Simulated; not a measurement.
## Magnetic state of Bi2Pt from several starts

Wanted: the moments of Bi2Pt and the energy of each order that was tried.

Method: PBEsol; plane-wave spin-polarised DFT, collinear, default PAW files, self-consistent single point.

### Step 1. The starting structure

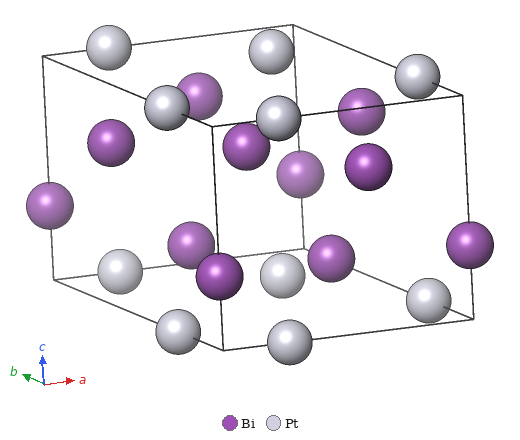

Start, viewed from a free direction; bismuth purple, platinum light grey. Some periodic images of atoms are drawn too.

As a file:

```cif
data_structure
_symmetry_space_group_name_H-M 'P31m'
_symmetry_Int_Tables_number 157
_cell_length_a 6.6200
_cell_length_b 6.6200
_cell_length_c 6.3472
_cell_angle_alpha 90.000
_cell_angle_beta 90.000
_cell_angle_gamma 120.000
_cell_volume 240.89
loop_
_atom_site_label
_atom_site_type_symbol
_atom_site_symmetry_multiplicity
_atom_site_Wyckoff_symbol
_atom_site_fract_x
_atom_site_fract_y
_atom_site_fract_z
_atom_site_occupancy
Bi1 Bi 1 a 0.00000 0.00000 0.33120 1
Bi2 Bi 2 b 0.66667 0.33333 0.21280 1
Bi3 Bi 3 c 0.61255 0.00000 0.73393 1
Pt1 Pt 3 c 0.26571 0.00000 0.99990 1
```

### Step 2. Run 1 (ferro +++)

The first start has every moment pointing the same way.

input.yaml reads:

```yaml
crystal:
  lattice:
    - [6.6199725988, 0.0, 0.0]
    - [-3.3099862994, 5.7330644429, 0.0]
    - [0.0, 0.0, 6.34723732]
  atoms:
    - { symbol: Bi, position: [0.0, 0.0, 0.33119534] }
    - { symbol: Bi, position: [0.66666667, 0.33333333, 0.21280371] }
    - { symbol: Bi, position: [0.33333333, 0.66666667, 0.21280371] }
    - { symbol: Bi, position: [0.61254754, 0.0, 0.73392804] }
    - { symbol: Bi, position: [0.0, 0.61254754, 0.73392804] }
    - { symbol: Bi, position: [0.38745246, 0.38745246, 0.73392804] }
    - { symbol: Pt, position: [0.26570798, 0.0, 0.99990404], spin: 0.6 }
    - { symbol: Pt, position: [0.0, 0.26570798, 0.99990404], spin: 0.6 }
    - { symbol: Pt, position: [0.73429202, 0.73429202, 0.99990404], spin: 0.6 }
magnetization:
  spin_polarized: true
kpoints:
  mp_grid: { grid: [8, 8, 8] }
hamiltonian:
  xc: pbesol
scf:
  occupations: { method: fermi_dirac, width: 0.15 }
  lower_state_search: "off"
checkpoint:
  write: ground.run
  compress: false
  write_wavefunctions: false
  write_every: 100000
output:
  write_density: true
  write_potential: true
  elf: true
  volumetric_format: npy
```

Run with:

```console
dft run input.yaml --threads 8 --pin off --max-ram 16384MiB --backend cpu --events-out ev --progress --plain --runs-dir out
```

Numbers of over 12 decimals in the logs are rounded to 6 here.

Output:

```text
band count auto-derived: 90 (N_el = 144.0; filled up to band 72; 88 by the electrons, moments and atoms)
Engine: dft, aarch64-unknown-linux-gnu
Pseudopotentials: kind: paw
Pseudopotential: Bi, paw, valence charge 15, recommended cutoff 420 eV (normal), Bi.paw
Pseudopotential: Pt, paw, valence charge 18, recommended cutoff 420 eV (normal), Pt.paw
Functional definition: PBEsol
  exchange = pbesol_x
  correlation = pbesol_c
Crystal: 9 atoms, lattice volume = 240.895 Å³
Basis set: ecut = 420 eV, 4665 PW (Γ)
Bands: 90, of which v1, the nominal top of the filled ones, is band 72 counted from 1 (71 counted from 0)
Symmetry: 6 space group operations
Space group: P31m (ITA 157), of the structure as read, at distance tolerance 6.2e-5 Å
Magnetic group: BNS 157.53 (UNI 1283), of the structure as read, at distance tolerance 6.2e-5 Å
k-points: 65 of 512 (time reversal used)
Non-local potential: Bi, projectors of the file, l = 0: 2, l = 1: 2, l = 2: 2, l = 3: 2
Non-local potential: Pt, projectors of the file, l = 0: 3, l = 1: 2, l = 2: 2, l = 3: 1
PAW form: soft (Blöchl's): semilocal exchange-correlation on the pseudo side does not see the compensation charge
PAW frozen core: Bi, regenerated for the run's functional, and the local potential with it (the file was generated under x = pbe(κ = 0.804, μ = 0.219515), c = pbe(β = 0.066725))
PAW frozen core: Pt, regenerated for the run's functional, and the local potential with it (the file was generated under x = pbe(κ = 0.804, μ = 0.219515), c = pbe(β = 0.066725))
PAW one-centre angular grid: Bi, 590 points (default); XC on 64 Gauss nodes
PAW one-centre angular grid: Pt, 590 points (default); XC on 64 Gauss nodes
Initial density: superposition of atomic densities (chi_scale 0.1, normalization cell)
Starting moments: Σ|m| = 1.8 μB on 3 of 9 sites
Initial wavefunctions: pseudopotential atomic-orbital guess
Functional: x = pbesol(κ = 0.804, μ = 0.123457), c = pbesol(β = 0.046)
iter 1 solved again at ethr=2.53e-3 eV; its pass at ethr=3.10e-3 eV (dr2=3.65e0 eV) is discarded
SCF iter   1: F=—  HF=-110606.515124 eV  |F-HF|=—  |Δ(HF+E_count)|=         —  Δρ=3.10e-2 (↑3.10e-2 ↓1.56e-2)  dr2=3.68e0  dr2_m=4.38e-1  M=0.178 μB ∫|m|=0.360 μB  β_m=0.30  ethr=2.53e-3  ⟨swp⟩=2.0  Hψ=59256  notcnv=0
preconditioner: auto → Kerker (q_TF=auto, 2.504 Å⁻¹)  [metal: Δε(μ)=0.020 eV  Ē_g=17.556 eV  σ=0.150 eV  W_gap=0.03  n_scr=70 (ndim 8)  ℏωp=26.2 eV  f_vac=0.000  D(μ)=3.62/eV (n_scr^D=20)]
spin=Collinear: Kerker preconditioning applied to the charge; magnetization (m = ρ↑ − ρ↓) channel mixes plain (no charge-response kernel on spin).
SCF iter   2: F=—  HF=-110605.977139 eV  |F-HF|=—  |Δ(HF+E_count)|=   5.38e-1  Δρ=1.90e-2 (↑1.90e-2 ↓1.21e-2)  dr2=1.51e0  dr2_m=2.44e-1  M=0.119 μB ∫|m|=0.261 μB  β_m=0.30  ethr=2.53e-3  ⟨swp⟩=2.0  Hψ=12929  notcnv=0
SCF iter   3: F=—  HF=-110605.745172 eV  |F-HF|=—  |Δ(HF+E_count)|=   2.32e-1  Δρ=1.06e-2 (↑8.76e-3 ↓1.06e-2)  dr2=8.13e-1  dr2_m=1.35e-1  M=0.081 μB ∫|m|=0.190 μB  β_m=0.30  ethr=1.05e-3  ⟨swp⟩=2.0  Hψ=15977  notcnv=0  defer=6
SCF iter   4: F=—  HF=-110605.600014 eV  |F-HF|=—  |Δ(HF+E_count)|=   1.45e-1  Δρ=7.06e-3 (↑7.06e-3 ↓4.62e-3)  dr2=5.55e-2  dr2_m=7.17e-2  M=0.063 μB ∫|m|=0.157 μB  β_m=0.30  ethr=5.65e-4  ⟨swp⟩=2.0  Hψ=14786  notcnv=0  defer=260
SCF iter   5: F=—  HF=-110605.602860 eV  |F-HF|=—  |Δ(HF+E_count)|=   2.85e-3  Δρ=4.62e-3 (↑4.62e-3 ↓4.18e-3)  dr2=2.21e-2  dr2_m=3.95e-2  M=0.045 μB ∫|m|=0.121 μB  β_m=0.30  ethr=3.85e-5  ⟨swp⟩=2.1  Hψ=14733  notcnv=0  defer=294
SCF iter   6: F=—  HF=-110605.606228 eV  |F-HF|=—  |Δ(HF+E_count)|=   3.37e-3  Δρ=3.20e-3 (↑3.16e-3 ↓3.20e-3)  dr2=2.58e-3  dr2_m=2.17e-2  M=0.033 μB ∫|m|=0.094 μB  β_m=0.30  ethr=1.53e-5  ⟨swp⟩=2.0  Hψ=19204  notcnv=0  defer=294
SCF iter   7: F=—  HF=-110605.608320 eV  |F-HF|=—  |Δ(HF+E_count)|=   2.09e-3  Δρ=2.41e-3 (↑2.30e-3 ↓2.41e-3)  dr2=8.58e-4  dr2_m=1.20e-2  M=0.024 μB ∫|m|=0.074 μB  β_m=0.30  ethr=1.79e-6  ⟨swp⟩=2.3  Hψ=17908  notcnv=0  defer=294
SCF iter   8: F=—  HF=-110605.609680 eV  |F-HF|=—  |Δ(HF+E_count)|=   1.36e-3  Δρ=1.78e-3 (↑1.71e-3 ↓1.78e-3)  dr2=1.64e-4  dr2_m=6.67e-3  M=0.017 μB ∫|m|=0.057 μB  β_m=0.30  ethr=5.96e-7  ⟨swp⟩=2.0  Hψ=19671  notcnv=0  defer=294
Mixer restart at iter 8: flushing history
spin-set hold released at iteration 8 (site moments contracting): the magnetisation degrees of freedom join the quasi-Newton model from the next iteration; the mixer history was flushed
SCF iter   9: F=—  HF=-110605.610594 eV  |F-HF|=—  |Δ(HF+E_count)|=   9.15e-4  Δρ=1.33e-3 (↑1.27e-3 ↓1.33e-3)  dr2=1.04e-4  dr2_m=3.71e-3  M=0.013 μB ∫|m|=0.045 μB  β_m=0.65  ethr=1.14e-7  ⟨swp⟩=2.0  Hψ=13990  notcnv=0  defer=294
SCF iter  10: F=—  HF=-110605.611779 eV  |F-HF|=—  |Δ(HF+E_count)|=   1.18e-3  Δρ=4.97e-5 (↑4.97e-5 ↓4.42e-5)  dr2=1.24e-5  dr2_m=3.79e-6  M=-0.001 μB ∫|m|=0.004 μB  β_m=0.82  ethr=7.20e-8  ⟨swp⟩=2.0  Hψ=21146  notcnv=0  defer=296
SCF iter  11: F=—  HF=-110605.611556 eV  |F-HF|=—  |Δ(HF+E_count)|=   2.22e-4  Δρ=2.01e-5 (↑1.73e-5 ↓2.01e-5)  dr2=6.11e-6  dr2_m=4.11e-7  M=-0.000 μB ∫|m|=0.002 μB  β_m=0.91  ethr=8.60e-9  ⟨swp⟩=2.0  Hψ=17710  notcnv=0  defer=357
SCF iter  12: F=—  HF=-110605.611557 eV  |F-HF|=—  |Δ(HF+E_count)|=   3.79e-7  Δρ=9.88e-6 (↑9.48e-6 ↓9.88e-6)  dr2=1.81e-6  dr2_m=1.21e-9  M=-0.000 μB ∫|m|=0.000 μB  β_m=0.89  ethr=4.24e-9  ⟨swp⟩=2.0  Hψ=13265  notcnv=0  defer=357
SCF iter  13: F=—  HF=-110605.611557 eV  |F-HF|=—  |Δ(HF+E_count)|=   2.36e-7  Δρ=6.12e-6 (↑6.12e-6 ↓3.72e-6)  dr2=4.94e-7  dr2_m=2.22e-8  M=0.000 μB ∫|m|=0.000 μB  β_m=0.94  ethr=1.26e-9  ⟨swp⟩=2.0  Hψ=14411  notcnv=0  defer=357
iter 14 did not close the SCF: its close was put off for a magnetic moment that had not settled (scf_convergence_deferred on its scf_iter line)
SCF iter  14: F=-110605.611557 eV  HF=-110605.611557 eV  |F-HF|=6.34e-9  |Δ(HF+E_count)|=   2.89e-8  Δρ=9.76e-7 (↑9.76e-7 ↓9.09e-7)  dr2=1.07e-8  dr2_m=1.27e-9  M=0.000 μB ∫|m|=0.000 μB  β_m=0.94  ethr=6.94e-11  ⟨swp⟩=8.2  Hψ=36731  notcnv=0
SCF iter  15: F=-110605.611557 eV  HF=-110605.611557 eV  |F-HF|=3.93e-10  |Δ(HF+E_count)|=  1.89e-10  Δρ=2.08e-7 (↑1.73e-7 ↓2.08e-7)  dr2=6.74e-10  dr2_m=2.02e-11  M=0.000 μB ∫|m|=0.000 μB  ethr=7.42e-12  ⟨swp⟩=1.0  Hψ=30121  notcnv=0
WARN: the starting moments were not kept: the SCF closed with an absolute magnetisation of 1.1e-5 μB, where they sum to 1.8 μB in size (3 sites). That is at most 0.1 of that sum. Measured as dr2_m measures the in/out step, that magnetisation stands 2.8e-12 eV from none, at or under the dr2_threshold of 1.0e-7 eV: it is no larger than a step whose dr2_m would equal this threshold. The system may hold no moment; this S [...]
SCF 1 converged in 15 iterations: F = -110605.611557 eV  dr2 = 6.74e-10
  greatest PAW one-centre occupation: 1.000 electrons in one spin orbital (limit 2), on the Pt atom at site 8 (counted from 0), in its partial waves of l = 0
SCF converged after 15 iterations
Magnetization: 0.0000 μB (72.0000 up, 72.0000 down)
Absolute magnetization: 0.0000 μB (∫|ρ↑−ρ↓|, with the PAW one-centre terms)
Spin contamination: 0.0000 ħ² per cell (⟨S²⟩ above its minimum at these occupations)
Per-site moments (μB) at R_I (Å): [(-2.849970579673251e-7, 1.130860), (6.958562219709531e-7, 1.158215), (6.958562223024827e-7, 1.158215), (-5.107183452316626e-8, 1.167547), (-5.1071834320793277e-8, 1.167547), (-5.1071834350377444e-8, 1.167547), (-5.6015932857062e-7, 1.130860), (-5.601593283695934e-7, 1.130860), (-5.601593285411682e-7, 1.130860)]
Free energy (F): -110605.611557 eV
Harris-Foulkes:  -110605.611557 eV  (|F-HF|=3.93e-10)
Internal energy: -110605.333170 eV  (E = F + TS)
E sigma→0 (E₀):  -110605.472363 eV
Entropy (-TS):   -0.278387 eV (-30.932 meV/atom)
Fermi energy:    13.090737 eV
--- Per-component energies (eV) ---
  E_band       = -1307.624996
  E_kinetic    = 3733.430913
  E_local      = -16976.463805  (includes V_loc(G=0)·N_el)
  E_nonlocal   = 3983.606746
  E_hartree    = 6164.142934
  E_xc         = -1682.273574
  E_vxc        = -1771.907599  (∫ρ·V_xc dr)
  E_paw        = -91011.217048  (= ΣΔE_a)
  E_vpaw       = -2604.574413  (= ΣTr[D̂ρ^β])
  E_aug_tail   = -0.002189  (compensation charges beyond the density's cutoff)
  E_ewald      = -14817.956605
  E_core_change = 1.399457  (= ΣΔE_core)
  E_smearing   = -0.278387  (= −TS)
  E_closure    = 0.000000  (closes the sum)
  Σ components = -110605.611557   (vs F -110605.611557, Δ=0.00e0)
--- Band table (eV; the first three rows and the last of 130) ---
  k-point 0 ↑: bands = [... 68 lower, 11.9628, 11.9630, 12.3821, 12.3821, 13.4721, 13.4721, 13.7294, 13.8082, ... 14 higher]
  k-point 1 ↑: bands = [... 68 lower, 11.7503, 11.9424, 12.1469, 12.1469, 13.8628, 13.8628, 13.9012, 14.1033, ... 14 higher]
  k-point 2 ↑: bands = [... 68 lower, 11.3246, 11.8491, 11.8491, 11.9016, 13.9525, 14.3521, 14.5974, 14.5974, ... 14 higher]
  k-point 64 ↓: bands = [... 68 lower, 11.2078, 11.6093, 11.9795, 12.1878, 13.6176, 13.7256, 14.0168, 15.1441, ... 14 higher]
```

It took 1.7 min on 8 threads of Arm Neoverse N1, shared host; peak memory 2.3 GiB; 13 min of CPU time.

Reading the cycles: dr2 is the Hartree energy of the density residual (eV), the measure of convergence; HF is the Harris–Foulkes estimate of the energy, which meets the free energy F at convergence.

The site moment vanishes on all atoms.

The run ends non-magnetic by the rule used here (no moment over 0.15 μB; the largest is 0.000).

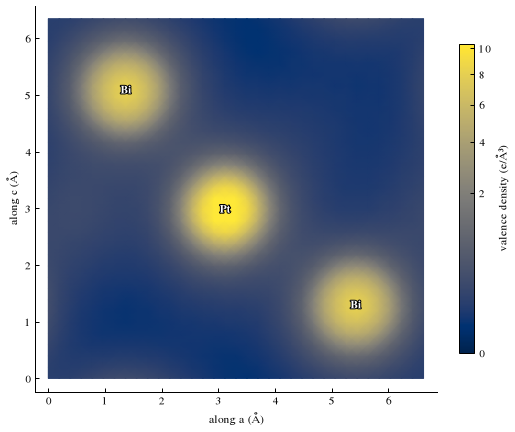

Valence density in the ac plane at fractional y = 0.000, with atoms of Bi and Pt within 0.2 Å of it. It is the smooth field of the valence electrons, not physical close to the nuclei. The map starts off the cell's origin, so that atoms lie inside it. The colour scale is stretched toward low values.

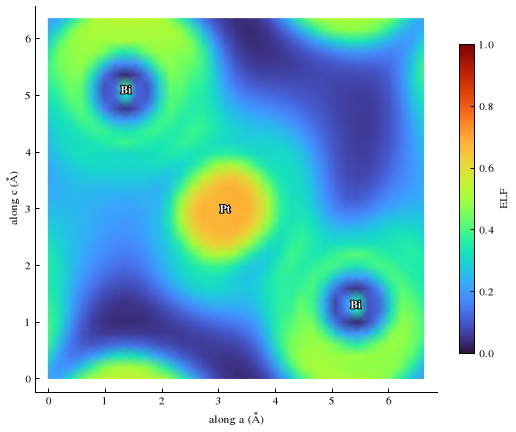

ELF in the ac plane at fractional y = 0.000, with atoms of Bi and Pt within 0.2 Å of it. It is the smooth field of the valence electrons, not physical close to the nuclei. The map starts off the cell's origin, so that atoms lie inside it.

### Step 3. Start 2: ferri ++−

Now an order with opposed moments, at the same cutoff and smearing.

Edit input.yaml of step 2 so:

```diff
@@ -14,3 +14,3 @@
     - { symbol: Pt, position: [0.0, 0.26570798, 0.99990404], spin: 0.6 }
-    - { symbol: Pt, position: [0.73429202, 0.73429202, 0.99990404], spin: 0.6 }
+    - { symbol: Pt, position: [0.73429202, 0.73429202, 0.99990404], spin: -0.6 }
 magnetization:
@@ -29,6 +29 @@
   write_every: 100000
-output:
-  write_density: true
-  write_potential: true
-  elf: true
-  volumetric_format: npy
```

Output:

```text
[...]
Crystal: 9 atoms, lattice volume = 240.895 Å³
Basis set: ecut = 420 eV, 4665 PW (Γ)
Bands: 90, of which v1, the nominal top of the filled ones, is band 72 counted from 1 (71 counted from 0)
Symmetry: 2 space group operations
[...]
k-points: 150 of 512 (time reversal used)
[...]
Starting moments: Σ|m| = 1.8 μB on 3 of 9 sites
[...]
SCF iter  15: F=-110605.611557 eV  HF=-110605.611557 eV  |F-HF|=3.49e-10  |Δ(HF+E_count)|=  1.31e-10  Δρ=2.01e-7 (↑1.90e-7 ↓2.01e-7)  dr2=6.67e-10  dr2_m=2.15e-11  M=0.000 μB ∫|m|=0.000 μB  ethr=6.73e-12  ⟨swp⟩=1.0  Hψ=81534  notcnv=0
[...]
SCF 1 converged in 15 iterations: F = -110605.611557 eV  dr2 = 6.67e-10
[...]
SCF converged after 15 iterations
Magnetization: 0.0000 μB (72.0000 up, 72.0000 down)
Absolute magnetization: 0.0000 μB (∫|ρ↑−ρ↓|, with the PAW one-centre terms)
[...]
Per-site moments (μB) at R_I (Å): [(-9.135839406828487e-8, 1.130860), (2.81530006854314e-7, 1.158215), (2.8153000699219706e-7, 1.158215), (-1.2176131930112e-7, 1.167547), (-1.217613190944412e-7, 1.167547), (2.431532720674145e-7, 1.167547), (-6.415951198354756e-7, 1.130860), (-6.415951197665649e-7, 1.130860), (1.285945397798112e-7, 1.130860)]
Free energy (F): -110605.611557 eV
[...]
Internal energy: -110605.333170 eV  (E = F + TS)
E sigma→0 (E₀):  -110605.472363 eV
Entropy (-TS):   -0.278387 eV (-30.932 meV/atom)
Fermi energy:    13.090737 eV
[...]
```

Run time: 3.1 min. Hardware: 8 threads; peak memory 4.1 GiB.

The site moment vanishes on all atoms.

The run ends non-magnetic by the rule used here (no moment over 0.15 μB; the largest is 0.000).

### Step 4. Start 3: antiferro q=(0,0,1/2) +−+−−+

Wavevectors q are in fractions of the reciprocal vectors of the first cell as typed.

This order needs a doubled cell of 18 atoms.

input.yaml reads:

```yaml
crystal:
  lattice:
    - [6.6199725988, 0.0, 0.0]
    - [-3.3099862994, 5.7330644429, 0.0]
    - [0.0, 0.0, 12.69447464]
  atoms:
    - { symbol: Bi, position: [0.0, 0.0, 0.16559767] }
    - { symbol: Bi, position: [0.0, 0.0, 0.66559767] }
    - { symbol: Bi, position: [0.66666667, 0.33333333, 0.106401855] }
    - { symbol: Bi, position: [0.66666667, 0.33333333, 0.606401855] }
    - { symbol: Bi, position: [0.33333333, 0.66666667, 0.106401855] }
    - { symbol: Bi, position: [0.33333333, 0.66666667, 0.606401855] }
    - { symbol: Bi, position: [0.61254754, 0.0, 0.36696402] }
    - { symbol: Bi, position: [0.61254754, 0.0, 0.86696402] }
    - { symbol: Bi, position: [0.0, 0.61254754, 0.36696402] }
    - { symbol: Bi, position: [0.0, 0.61254754, 0.86696402] }
    - { symbol: Bi, position: [0.38745246, 0.38745246, 0.36696402] }
    - { symbol: Bi, position: [0.38745246, 0.38745246, 0.86696402] }
    - { symbol: Pt, position: [0.26570798, 0.0, 0.49995202], spin: 0.6 }
    - { symbol: Pt, position: [0.26570798, 0.0, 0.99995202], spin: -0.6 }
    - { symbol: Pt, position: [0.0, 0.26570798, 0.49995202], spin: 0.6 }
    - { symbol: Pt, position: [0.0, 0.26570798, 0.99995202], spin: -0.6 }
    - { symbol: Pt, position: [0.73429202, 0.73429202, 0.49995202], spin: -0.6 }
    - { symbol: Pt, position: [0.73429202, 0.73429202, 0.99995202], spin: 0.6 }
magnetization:
  spin_polarized: true
kpoints:
  mp_grid: { grid: [8, 8, 4] }
hamiltonian:
  xc: pbesol
scf:
  occupations: { method: fermi_dirac, width: 0.15 }
  lower_state_search: "off"
checkpoint:
  write: ground.run
  compress: false
  write_wavefunctions: false
  write_every: 100000
```

Output:

```text
[...]
Crystal: 18 atoms, lattice volume = 481.790 Å³
Basis set: ecut = 420 eV, 9367 PW (Γ)
Bands: 179, of which v1, the nominal top of the filled ones, is band 144 counted from 1 (143 counted from 0)
[... 1 set-up line as in the run before ...]
[...]
k-points: 78 of 256 (time reversal used)
[...]
Starting moments: Σ|m| = 3.6 μB on 6 of 18 sites
[...]
Free energy (F): -221211.223113 eV
[...]
Internal energy: -221210.666339 eV  (E = F + TS)
E sigma→0 (E₀):  -221210.944726 eV
Entropy (-TS):   -0.556774 eV (-30.932 meV/atom)
Fermi energy:    13.090737 eV
[...]
[key lines of the parts left out:]
SCF converged after 15 iterations
Magnetization: 0.0000 μB (144.0000 up, 144.0000 down)
```

Wall time 4.5 min (8 threads); peak memory 8.3 GiB.

The site moment vanishes on all atoms.

The run ends non-magnetic by the rule used here (no moment over 0.15 μB; the largest is 0.000).

### Step 5. Order 4, typed as antiferro q=(0,1/2,1/2) +−+−−+

A self-consistent run from these starting moments shows which magnetic state they lead to.

The cell is doubled to 18 atoms to hold this order.

This run holds the same structure in another cell (b 6.620 → 13.240 Å, c 12.694 → 9.171 Å, α 90.0 → 43.8°, β 90.0 → 111.2°).

input.yaml reads:

```yaml
crystal:
  lattice:
    - [6.6199725988, 0.0, 0.0]
    - [-6.6199725988, 11.4661288858, 0.0]
    - [-3.3099862994, 5.7330644429, 6.34723732]
  atoms:
    - { symbol: Bi, position: [0.0, 0.83440233, 0.33119534] }
    - { symbol: Bi, position: [0.0, 0.33440233, 0.33119534] }
    - { symbol: Bi, position: [0.66666667, 0.06026481, 0.21280371] }
    - { symbol: Bi, position: [0.66666667, 0.56026481, 0.21280371] }
    - { symbol: Bi, position: [0.33333333, 0.22693148, 0.21280371] }
    - { symbol: Bi, position: [0.33333333, 0.72693148, 0.21280371] }
    - { symbol: Bi, position: [0.61254754, 0.63303598, 0.73392804] }
    - { symbol: Bi, position: [0.61254754, 0.13303598, 0.73392804] }
    - { symbol: Bi, position: [0.0, 0.93930975, 0.73392804] }
    - { symbol: Bi, position: [0.0, 0.43930975, 0.73392804] }
    - { symbol: Bi, position: [0.38745246, 0.82676221, 0.73392804] }
    - { symbol: Bi, position: [0.38745246, 0.32676221, 0.73392804] }
    - { symbol: Pt, position: [0.26570798, 0.50004798, 0.99990404], spin: 0.6 }
    - { symbol: Pt, position: [0.26570798, 4.798e-05, 0.99990404], spin: -0.6 }
    - { symbol: Pt, position: [0.0, 0.63290197, 0.99990404], spin: 0.6 }
    - { symbol: Pt, position: [0.0, 0.13290197, 0.99990404], spin: -0.6 }
    - { symbol: Pt, position: [0.73429202, 0.86719399, 0.99990404], spin: -0.6 }
    - { symbol: Pt, position: [0.73429202, 0.36719399, 0.99990404], spin: 0.6 }
magnetization:
  spin_polarized: true
kpoints:
  mp_grid: { grid: [8, 4, 8] }
hamiltonian:
  xc: pbesol
scf:
  occupations: { method: fermi_dirac, width: 0.15 }
  lower_state_search: "off"
checkpoint:
  write: ground.run
  compress: false
  write_wavefunctions: false
  write_every: 100000
```

Output:

```text
[...]
Crystal: 18 atoms, lattice volume = 481.790 Å³
Basis set: ecut = 420 eV, 9373 PW (Γ)
Bands: 179, of which v1, the nominal top of the filled ones, is band 144 counted from 1 (143 counted from 0)
[... 1 set-up line as in the run before ...]
[...]
k-points: 78 of 256 (time reversal used)
[...]
Starting moments: Σ|m| = 3.6 μB on 6 of 18 sites
[...]
Free energy (F): -221211.223109 eV
[...]
Internal energy: -221210.666336 eV  (E = F + TS)
E sigma→0 (E₀):  -221210.944722 eV
Entropy (-TS):   -0.556774 eV (-30.932 meV/atom)
Fermi energy:    13.090737 eV
[...]
[key lines of the parts left out:]
SCF converged after 15 iterations
Magnetization: 0.0000 μB (144.0000 up, 144.0000 down)
```

Elapsed: 4.3 min, on 8 threads; peak memory 8.3 GiB; 34 min of CPU time.

The run ends non-magnetic by the rule used here (no moment over 0.15 μB; the largest is 0.000).

### Step 6. Summary of results

```yaml
lowest_state_found: non-magnetic
starts_that_kept_a_moment: 0 of 4
```

None of the 4 starts keeps a moment, so these runs find no magnetism at this level; orders in larger cells may still exist. The runs' energies spread over under 0.001 meV an atom.

**Limits.** Only free energies at a smearing of 0.15 eV are compared; with states at the Fermi level the differences shift at zero width. Only 1 distinct collinear end states were compared; further patterns, canted and longer-period orders are not in the ranking. The cell is a computed entry of a database, at its computed volume; whether it is the phase that this substance takes at low temperature was not checked, so the results belong to this structure alone. The program's own search for lower states was off in the run that this rests on.

[Logs and program files are shortened in this print: banners, set-up blocks, solver, clock and traceback lines can be left out without a mark of their own.]

[Logs are printed without paths, hosts, clocks, repeated set-up lines and the standing remarks that a program may print on its own settings, such as how far it seeks lower states.]

[Hosts, paths, dates, database ids (printed as entryN), source tags and the programs' standing remarks are cut or masked in the printed files.]

[Where a cell is said to come from a database of computed structures, the database is the Materials Project.]
